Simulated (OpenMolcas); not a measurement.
# Multiconfigurational calculation, with input and output: Br⁶⁺

System: Br⁶⁺.
Method: state-averaged CASSCF, active space 1 electron in the shells 4s 4p, basis ANO-RCC-MB, DKH2 scalar Hamiltonian, spin-orbit coupling by RASSI with atomic mean-field integrals (OpenMolcas).

## The input
```
&GATEWAY
Coord
1

Br 0.0 0.0 0.0
Basis=ANO-RCC-MB
Group=XYZ
NoMove
AngMom=0.0 0.0 0.0
AMFI
&SEWARD
&RASSCF
FileOrb=start.orb
Symmetry=1
Spin=2
nActEl=1 0 0
Inactive=8 6
Ras2=1 3
CIRoot=1 1 1
SDav=1
CIMx=300
Iter=120 100
PrWF=0.3
OrbListing=Nothing
MaxOrb=0
Atom
>>> COPY $Project.JobIph JOB001
&RASSCF
FileOrb=start.orb
Symmetry=2
Spin=2
nActEl=1 0 0
Inactive=8 6
Ras2=1 3
CIRoot=3 3 1
SDav=3
CIMx=300
Iter=120 100
PrWF=0.3
OrbListing=Nothing
MaxOrb=0
Atom
>>> COPY $Project.JobIph JOB002
&RASSI
NrOfJobIphs=2 1 3
1
1 2 3
IphNames
JOB001
JOB002
EJob
SpinOrbit
DIPRint=1.0
SOCoupling=1000.0
Subsets=2
MEES
Property=10
'ANGMOM' 1 'ANGMOM' 2 'ANGMOM' 3 'MLTPL  1' 1 'MLTPL  1' 2 'MLTPL  1' 3
'AMFI' 1 'AMFI' 2 'AMFI' 3 'MLTPL  2' 6
SOProperty=3
'ANGMOM' 1 'ANGMOM' 2 'ANGMOM' 3
```

The file start.orb holds starting orbitals from an earlier step. A driver script formed the levels outside the program, from RASSI's spin-orbit matrix and the active-space energies, averaged over the components of each term or state.

Hardware: 1 CPU thread, shared host.

Launched with:
```bash
OMP_NUM_THREADS=1 MOLCAS_MEM=1689 MOLCAS_PROJECT=a pymolcas a.inp > a.log  # once for each step of the input, in one work folder
```

## Output (extracts)
```
--- SEWARD ---
Basis set label: BR.ANO-RCC...4S3P1D.

      Electronic valence basis set:
      ------------------
      Associated Effective Charge  35.000000 au
      Associated Actual Charge     35.000000 au
      Nuclear Model: Point charge

      Shell  nPrim  nBasis  Cartesian Spherical Contaminant
         s      20       4        X
         p      17       3        X
         d      11       1                 X
                  Relativistic Douglas-Kroll-Hess integrals:
                    - DKH order of Hamiltonian: 2
                    - DKH order of Properties : 0
                  Atomic mean-field integrals
--- RASSCF ---
Wave function specifications:
      -----------------------------

      Number of closed shell electrons          28
      Number of electrons in active shells       1
      Max number of holes in RAS1 space          0
      Max nr of electrons in RAS3 space          0
      Number of inactive orbitals               14
      Number of active orbitals                  4
      Number of secondary orbitals               0
      Spin quantum number                      0.5
      State symmetry                             1
Orbital specifications:
      -----------------------

      Symmetry species                           1   2
                                                ag  au
      Frozen orbitals                            0   0
      Inactive orbitals                          8   6
      Active orbitals                            1   3
      RAS1 orbitals                              0   0
      RAS2 orbitals                              1   3
      RAS3 orbitals                              0   0
      Secondary orbitals                         0   0
      Deleted orbitals                           0   0
      Number of basis functions                  9   9
      Number of CSFs                             1
      Number of root(s) required                 1
      Iter CI   SX   CI       RASSCF       Energy    max ROT     max BLB   max BLB  Level Ln srch  Step   QN
          iter iter root      energy       change     param      element    value   shift minimum  type update
 Nr of preliminary CI iterations:   1
 ###############################################################################
 ###############################################################################
 ###                                                                         ###
 ###                                                                         ###
 ###    WARNING: Problems in orbital optimization.                           ###
 ###                                                                         ###
 ###                                                                         ###
 ###############################################################################
 ###############################################################################
  Warning: In symmetry  2, orbital p=   7 has diagonal density matrix element D(p,p) close to zero. D(p,p)=  0.000000E+00
  Warning: In symmetry  2, orbital p=   8 has diagonal density matrix element D(p,p) close to zero. D(p,p)=  0.000000E+00
        ...
  Warning: In symmetry  2, orbital p=   7 has diagonal density matrix element D(p,p) close to zero. D(p,p)=  0.000000E+00
  Warning: In symmetry  2, orbital p=   8 has diagonal density matrix element D(p,p) close to zero. D(p,p)=  0.000000E+00
  Warning: In symmetry  2, orbital p=   9 has diagonal density matrix element D(p,p) close to zero. D(p,p)=  0.000000E+00
        4   1    1    1  -594.76836213    4.55E-13   0.00E+00    4   7 2  1.04E-08   0.00   0.00    SX    NO
      Convergence after  4 iterations
        5   1    1    1  -594.76836213    9.09E-13   0.00E+00    4   7 2  1.04E-08   0.00   0.00    SX    NO
      Natural orbitals and occupation numbers for root  1
      sym 1:   1.000000
      sym 2:   0.000000   0.000000   0.000000
::    RASSCF root number  1 Total energy:  -2594.76836213
--- RASSCF ---
Wave function specifications:
      -----------------------------

      Number of closed shell electrons          28
      Number of electrons in active shells       1
      Max number of holes in RAS1 space          0
      Max nr of electrons in RAS3 space          0
      Number of inactive orbitals               14
      Number of active orbitals                  4
      Number of secondary orbitals               0
      Spin quantum number                      0.5
      State symmetry                             2
Orbital specifications:
      -----------------------

      Symmetry species                           1   2
                                                ag  au
      Frozen orbitals                            0   0
      Inactive orbitals                          8   6
      Active orbitals                            1   3
      RAS1 orbitals                              0   0
      RAS2 orbitals                              1   3
      RAS3 orbitals                              0   0
      Secondary orbitals                         0   0
      Deleted orbitals                           0   0
      Number of basis functions                  9   9
      Number of CSFs                             3
      Number of root(s) required                 3
      Iter CI   SX   CI       RASSCF       Energy    max ROT     max BLB   max BLB  Level Ln srch  Step   QN
          iter iter root      energy       change     param      element    value   shift minimum  type update
 Nr of preliminary CI iterations:   1
 ###############################################################################
 ###############################################################################
 ###                                                                         ###
 ###                                                                         ###
 ###    WARNING: Problems in orbital optimization.                           ###
 ###                                                                         ###
 ###                                                                         ###
 ###############################################################################
 ###############################################################################
  Warning: In symmetry  1, orbital p=   9 has diagonal density matrix element D(p,p) close to zero. D(p,p)=  0.000000E+00
      Total energies have been shifted. Add                -2000.00 au
        ...
 ###############################################################################
 ###############################################################################
  Warning: In symmetry  1, orbital p=   9 has diagonal density matrix element D(p,p) close to zero. D(p,p)=  0.000000E+00
        4   1    1    0  -594.06605242    1.82E-12   0.00E+00    4   7 2  4.31E-08   0.00   0.00    SX    NO
      Convergence after  4 iterations
        5   1    1    0  -594.06605242    4.55E-13   0.00E+00    4   7 2  4.31E-08   0.00   0.00    SX    NO
      Natural orbitals and occupation numbers for root  1
      sym 1:   0.000000
      sym 2:  -0.000000   1.000000   0.000000
      Natural orbitals and occupation numbers for root  2
      sym 1:   0.000000
      sym 2:   1.000000  -0.000000   0.000000
      Natural orbitals and occupation numbers for root  3
      sym 1:   0.000000
      sym 2:   0.000000   0.000000   1.000000
::    RASSCF root number  1 Total energy:  -2594.06605242
::    RASSCF root number  2 Total energy:  -2594.06605242
::    RASSCF root number  3 Total energy:  -2594.06605242
--- RASSI ---
SPIN-FREE ENERGIES:
  (Shifted by EMIN (a.u.) =      -2594.7683621343)

 SF State       Relative EMIN(au)   Rel lowest level(eV)    D:o, cm**(-1)      L_eff

     1             0.0000000000        0.0000000000              0.0000         0.0
     2             0.7023097093       19.1108207637         154139.1645         1.0
     3             0.7023097093       19.1108207637         154139.1645         1.0
     4             0.7023097093       19.1108207637         154139.1645         1.0
     Dipole printing threshold changed to   1.00000000E+00

++ Dipole transition strengths (spin-free states):
   -----------------------------------------------
     for osc. strength at least  1.00000000E+00

  ( Max oscillator strength is only   0.51539190825206738      )
--
Eigenvalues of complex Hamiltonian:
   -----------------------------------
  (Shifted by EMIN (a.u.) =      -2594.7683621343)

 SO State       Relative EMIN(au)   Rel lowest level(eV)    D:o, cm**(-1)     J-value

     1             0.0000000000        0.0000000000              0.0000         0.4
     2             0.0000000000        0.0000000000              0.0000         0.4
     3             0.6927634078       18.8510526658         152043.9935         0.4
     4             0.6927634078       18.8510526658         152043.9935         0.4
     5             0.7070828600       19.2407048127         155186.7501         1.4
     6             0.7070828600       19.2407048127         155186.7501         1.4
     7             0.7070828600       19.2407048127         155186.7501         0.8
     8             0.7070828600       19.2407048127         155186.7501         0.8
Weights of the five most important spin-orbit-free states for each spin-orbit state.

 SO State  Total energy (au)           Spin-free states, spin, and weights
 -------------------------------------------------------------------------------------------------------
    1         0.000000       1 0.5  1.0000    4 0.5  0.0000    3 0.5  0.0000    2 0.5  0.0000
    2         0.000000       1 0.5  1.0000    4 0.5  0.0000    3 0.5  0.0000    2 0.5  0.0000
    3         0.692763       3 0.5  0.3333    2 0.5  0.3333    4 0.5  0.3333    1 0.5  0.0000
    4         0.692763       3 0.5  0.3333    2 0.5  0.3333    4 0.5  0.3333    1 0.5  0.0000
    5         0.707083       4 0.5  0.6667    3 0.5  0.1667    2 0.5  0.1667    1 0.5  0.0000
    6         0.707083       4 0.5  0.6667    3 0.5  0.1667    2 0.5  0.1667    1 0.5  0.0000
    7         0.707083       3 0.5  0.5000    2 0.5  0.5000    4 0.5  0.0000    1 0.5  0.0000
    8         0.707083       3 0.5  0.5000    2 0.5  0.5000    4 0.5  0.0000    1 0.5  0.0000
 -------------------------------------------------------------------------------------------------------
```

## Spin-orbit levels, grouped by J and assigned

| Configuration | Level | E (cm⁻¹) | LS purity (%) | Landé g |
| --- | --- | --- | --- | --- |
| 4s | ²S₁/₂ | 0 | 100 | 2.002 |
| 4p | ²P°₁/₂ | 152,000 | 100 | 0.666 |
| 4p | ²P°₃/₂ | 155,200 | 100 | 1.334 |

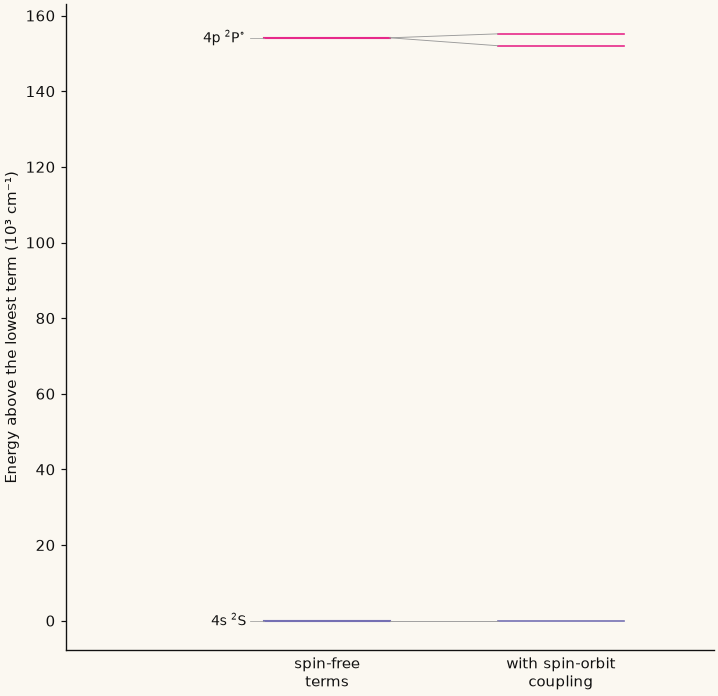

Terms of Br VII (Br⁶⁺) without and with spin-orbit coupling; the J values are left off. 4s ²S (at 0) gives the one level J = 1/2; 4p ²P° (at 154,000 cm⁻¹) splits over 3,140 cm⁻¹ into J = 1/2, 3/2 from the bottom up (normal). The ground level lies 0 below the lowest term.

## Key numbers

```
                                 quantity                    value
                                  outcome                converged
                             lowest level                 4s ²S₁/₂
                      first excited level  4p ²P°₁/₂, 152,044 cm⁻¹
      energy of the lowest spin-free term      −2594.76836 hartree
    energy of the lowest spin-orbit level      −2594.76836 hartree
largest spread among components of a term                 0.0 cm⁻¹
                                wall time                    6.6 s
```

## Remarks

Caveats: small basis contracted for the neutral atom, rough for a high charge.
